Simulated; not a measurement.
# How much light does one layer of MoTe₂ absorb?

A sheet of MoTe₂, a = 3.555 Å in the plane. Its cell was built from a single layer of MoSe₂, with all Se replaced by Te. The run used PBE, from independent transitions between the bands, on a mesh of 18 × 18 × 1 k-points, with Gaussian lines of 0.33 eV full width. The curve is for a free sheet in a vacuum, with light falling on it at a right angle.

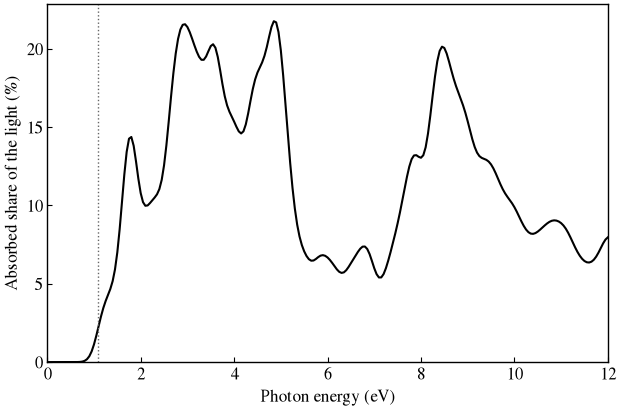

The dotted line marks the smallest vertical gap on the mesh, 1.08 eV. In the range drawn absorption is strongest at 4.8 eV, where the sheet takes up 21.8 % of the light. The first maximum lies at 1.8 eV with 14.4 %.

The attraction between electron and hole, which binds excitons especially strongly in sheets, is left out. Local fields are left out too. PBE as a rule gives too small a gap, while the missing spin–orbit coupling, sizeable for Te, as a rule widens it.

Values given without a source come from calculations.

Cost of the run (SCF and optical response, PBE, Te2Mo, 3 atoms, k-mesh 7×7×1, cutoff 420 eV, dense mesh 18×18×1): 41 s of wall time on 4 threads of Arm Neoverse V2, shared host.
